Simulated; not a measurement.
# Which axis? Three views of Hf₅Ge₃

Hf₅Ge₃ in the hexagonal space group P6₃/mcm, with a = 7.906 Å and c = 5.491 Å. The picture shows the structure after relaxing cell and atoms with PBEsol.

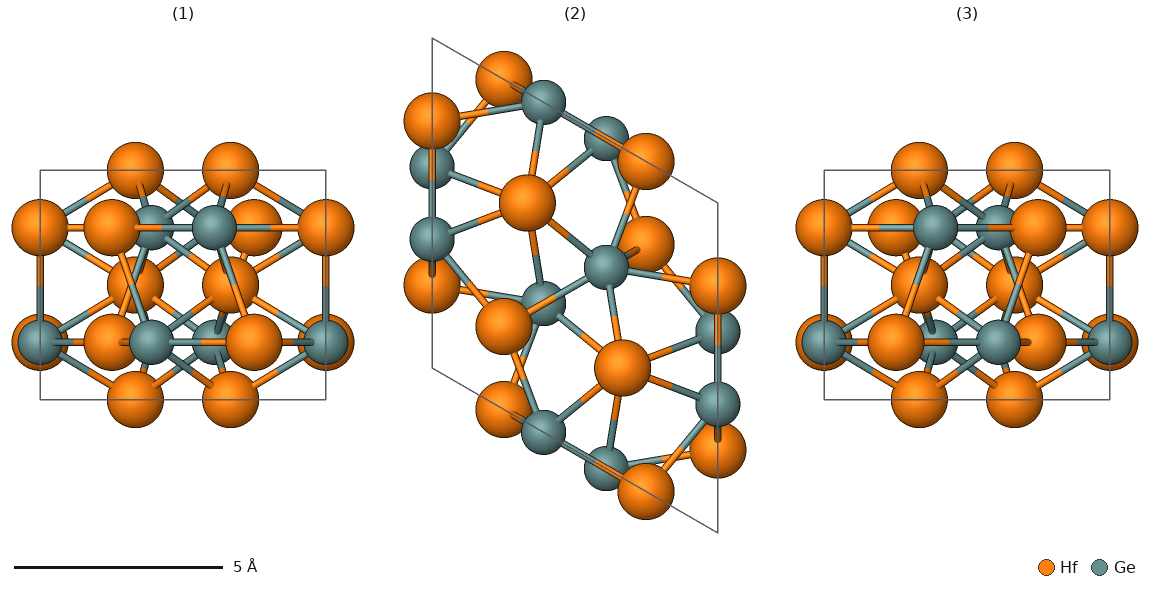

## Questions

1. Which panel looks down c?

## Answers

1. Panel (2). Down c the outline of a hexagonal cell is a rhombus with angles of 60° and 120°, 7.91 Å on a side. The other two show rectangles of 6.85 by 5.49 Å, since a and b make an angle of 120° and so one of them is seen foreshortened.

Atoms that lie behind one another merge in such a view: the 26 balls drawn show at 18 places down a, 18 places down b and 22 places down c.

The structure is taken as given: this run doesn't tell whether it is the form that the compound takes at room conditions.

Run time: 2.9 min on 4 threads of Arm Neoverse V2, shared host (cell relaxation, PBEsol, Hf5Ge3, 16 atoms, k-mesh 6×6×7, cutoff 420 eV).
